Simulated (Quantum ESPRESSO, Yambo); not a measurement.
# MoS2 (R3m): Bethe-Salpeter spectra with Yambo, part 3 of 3

Wanted: excitons and ε₂ of MoS2 (R3m).

Quantum ESPRESSO 7.5 and Yambo 5.3.0; PBE and many-body steps on it, plane waves. Known limits of the many-body steps: not at the basis limit; no spin-orbit coupling in some runs; bindings not settled in the k mesh.

So far. Step 8 (Empty states on the mesh, 6×6×6 mesh, 50 bands): On this mesh the gap is 0.899 eV. Step 10 (k mesh (6×6×6)): The lowest state lies at 1.808 eV, 0.347 eV under the direct gap.

### 11. Spectrum in a wider window

Level of this step: Bethe-Salpeter equation on PBE with a scissors shift with spin-orbit coupling, plane waves, norm-conserving pseudopotentials (Yambo).

The input, bse6.in:

```
optics
bss
bse
em1s
dipoles
rim_cut
RandQpts= 1000000
RandGvec= 1 RL
Chimod= "HARTREE"
BSKmod= "SEX"
BSEmod= "resonant"
BSSmod= "h"
BSENGexx= 20 Ry
BSENGBlk= 4 Ry
% BSEQptR
 1 | 1 |
%
% BSEBands
 19 | 34 |
%
% BEnRange
 0 | 7 | eV
%
% BDmRange
 0.1 | 0.1 | eV
%
BEnSteps= 141
% BLongDir
 1 | 0 | 0 |
%
% BndsRnXs
 9 | 50 |
%
NGsBlkXs= 4 Ry
% LongDrXs
 1 | 1 | 1 |
%
% KfnQP_E
 0.484 | 1.0 | 1.0 |
%
BSHayTrs= -0.02
FFTGvecs= 32 Ry
```

Run with:

```console
> OMP_NUM_THREADS=2 mpirun -n 2 yambo -F bse6.in -J bse6,bse5_W -C bse6 > bse6.log
```

The program printed:

```text
 Yambo, version 5.3.0

 [02] CORE Variables Setup
 =========================

  [... cell, symmetries and grids as in the set-up ...]

  [02.05] Energies & Occupations
  ==============================

  [X] === General ===
  [X] Electronic Temperature                        :  0.000000  0.000000 [eV K]
  [X] Bosonic    Temperature                        :  0.000000  0.000000 [eV K]
  [X] Finite Temperature mode                       : no
  [X] El. density                                   :  0.48887E+24 [cm-3]
  [X] Fermi Level                                   :  11.13720 [eV]

  [X] === Gaps and Widths ===
  [X] Conduction Band Min                           :  0.898512 [eV]
  [X] Valence Band Max                              :  0.000000 [eV]
  [X] Filled Bands                                  :  26
  [X] Empty Bands                                   :   27   50
  [X] Direct Gap                                    :  1.671713 [eV]
  [X] Direct Gap localized at k                     :  25
  [X] Indirect Gap                                  :  0.898512 [eV]
  [X] Indirect Gap between kpts                     :   32    9
  [X] Last valence band width                       :  1.727148 [eV]
  [X] 1st conduction band width                     :  1.225715 [eV]

 [03] Transferred momenta grid and indexing
 ==========================================

 IBZ Q-points                                      :   32
 BZ  Q-points                                      :  216

 K/Q-points units:
 rlu = crystal or reduced units; cc = cartesian coordinates; iku = interal k-units

 Q [ 1]         [rlu]:  0.000000  0.000000  0.000000
 Q [ 2]         [rlu]:  0.14559E-16  0.76205E-17  0.16667
 Q [ 3]         [rlu]: -0.22220E-16 -0.36098E-16  0.33333
[...]
Eqp @ K [ 1]
  -61.50259 -61.50259 -37.23141 -37.23141 -34.80967 -34.80967 -34.64065 -34.64065
  -15.01127 -15.01127 -13.34299 -13.34299  -6.91762  -6.91762  -3.31133  -3.31133
  -3.244136 -3.244135 -2.225347 -2.225346 -2.138872 -2.138872 -1.218771 -1.218770
[...]
13.45531  13.45532
  Eqp @ K [ 2]
[...]
12.67851  12.69244
  Eqp @ K [ 3]
[...]
13.46012  13.46108
[...]
Eqp @ K [ 8]
[...]
Eqp @ K [ 9]
[...]
13.45215  13.50119
[...]
-1.629415 -1.620550  1.979101  1.982245  2.109831  2.117529  3.399068  3.399915
     [... 133 further rows ...]
   10.47746  10.47747  10.75637  10.75638  11.88578  11.88578  12.76787  12.76789
   12.78237  12.78237

 [06] Dipoles
 ============

  [06.01] Setup: observables and procedures
  =========================================

  [WARNING] [r,Vnl^pseudo] included in position and velocity dipoles.

  [WARNING] In case H contains other non local terms, these are neglected

 [07] Static Dielectric Matrix
 =============================

    [08.01.05.02] Main kernel loop
    ==============================

    [08.01.05.03] Wave-Function Phases
    ==================================

    [BSE] WF phases found       :  83.62630 [o/o]

   [08.01.06] BSE solver(s) @q1
   ============================

   [08.01.07] Haydock Solver in the optics basis @q1 using the hermitian scheme
   ============================================================================

   Accuracy (requested)      : -0.020000 [o/o]

   [WARNING] [EPS_extend] Possible inaccuracy in the EPS prolungation

   [WARNING] [EPS_extend] Possible inaccuracy in the EPS prolungation

   [WARNING] [EPS_extend] Possible inaccuracy in the EPS prolungation

   [WARNING] [EPS_extend] Possible inaccuracy in the EPS prolungation

   [WARNING] [EPS_extend] Possible inaccuracy in the EPS prolungation

   [WARNING] [EPS_extend] Possible inaccuracy in the EPS prolungation

   [WARNING] [EPS_extend] Possible inaccuracy in the EPS prolungation
   Iterations                :   79

 [11] Game Over & Game summary
```

This step gave:

```
transitions in the window           : 13824
direct gap of the transition levels : 2.156 eV
```

The ε₂ has structure finer than the step of the table below, so its rows give means over 0.25 eV, whole bins alone (the curve runs from 0 to 7 eV). Peaks (eV: height): BSE 1.950: 13.6, 2.800: 34.2, 3.100: 34.3, 5.250: 14.2; no electron-hole interaction 2.200: 13.0, 3.350: 29.2, 5.500: 15.2.

Field along x; broadening 0.1 eV; transition window only. Limits: finite bands, cutoff and mesh; exciton not shown settled in the k mesh. Table of ε₂ by photon energy; means over each step:

| photon energy (eV) | BSE | no electron-hole interaction |
| --- | --- | --- |
| 0.25 | 0.255 | 0.192 |
| 0.50 | 0.317 | 0.230 |
| 0.75 | 0.409 | 0.284 |
| 1.00 | 0.563 | 0.362 |
| 1.25 | 0.870 | 0.489 |
| 1.50 | 1.82 | 0.732 |
| 1.75 | 7.58 | 1.38 |
| 2.00 | 10.8 | 5.23 |
| 2.25 | 4.77 | 11.9 |
| 2.50 | 11.0 | 5.37 |
| 2.75 | 29.2 | 7.97 |
| 3.00 | 30.5 | 20.7 |
| 3.25 | 28.0 | 26.6 |
| 3.50 | 20.8 | 24.7 |
| 3.75 | 19.4 | 20.4 |
| 4.00 | 16.8 | 17.8 |
| 4.25 | 12.7 | 16.9 |
| 4.50 | 11.8 | 14.8 |
| 4.75 | 9.34 | 12.8 |
| 5.00 | 9.35 | 10.9 |
| 5.25 | 13.0 | 10.6 |
| 5.50 | 7.97 | 14.4 |
| 5.75 | 5.15 | 12.5 |
| 6.00 | 4.00 | 8.71 |
| 6.25 | 4.37 | 4.90 |
| 6.50 | 4.36 | 5.39 |
| 6.75 | 3.86 | 4.75 |

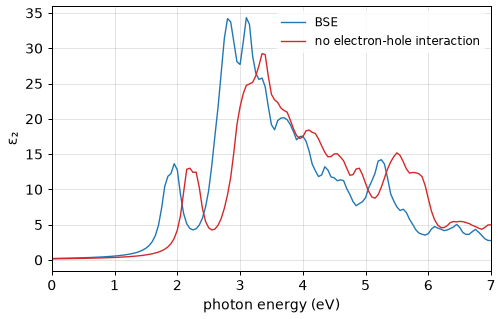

ε₂ against photon energy.

### 12. The runs together

```
                       run   mesh  transitions  broadening (eV)  direct gap (eV)  lowest state (eV)  binding (eV)  mesh cell's term (eV)  tallest peak (eV)  height
                  excitons  4×4×4         2048              0.1            2.608              2.279         0.329                  0.258               3.00    45.0
            k mesh (6×6×6)  6×6×6         3456              0.1            2.156              1.808         0.347                  0.146               2.85    29.9
spectrum in a wider window  6×6×6        13824              0.1            2.156                  -             -                      -               3.10    34.3
```

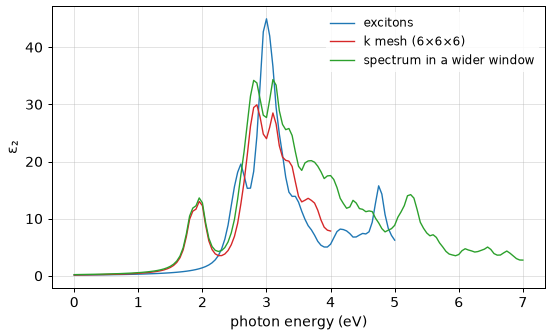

The spectra of the runs.

### 13. Summary of results

- excitons: lowest state 2.279 eV (not settled in the k mesh)
- k mesh (6×6×6): lowest state 1.808 eV
- spectrum in a wider window: tallest peak 3.1 eV

In words: On the 4×4×4 mesh the lowest exciton lies at 2.279 eV, 0.329 eV below the direct gap; one cell of the mesh carries a screened Coulomb term of 0.26 eV by a cubic estimate, rough for this lattice, so this binding is not shown settled. That state is dark or weak; the first strong one lies at 2.351 eV. Bindings below are those of the lowest state. k mesh (6×6×6), against «excitons (4×4×4)»: the lowest state moves by −0.471 eV (keys changed: BSEBands, BEnSteps, BEnRange, the mesh and the band window). Spectrum in a wider window, against «k mesh (6×6×6)»: the tallest peak goes from 2.85 eV to 3.10 eV (keys changed: BSEBands, BSSmod, BSHayTrs, BEnSteps, BEnRange and the band window). Lines within a few meV of each other can be one level split by numerical noise, or distinct levels. Screening is static and electronic alone, and only transitions inside the band window count.

[Paths, hosts, dates, memory and timing lines, banners, echoed tables and standing remarks are left out of the program output.]

[Logs are printed without paths, hosts, clocks, repeated set-up lines and the standing remarks that a program may print on its own settings, such as how far it seeks lower states.]

[Runs of the session that timed out or met a known fault of the program may be left out.]

[Hosts, paths, dates, database ids (printed as entryN), source tags and the programs' standing remarks are cut or masked in the printed files.]
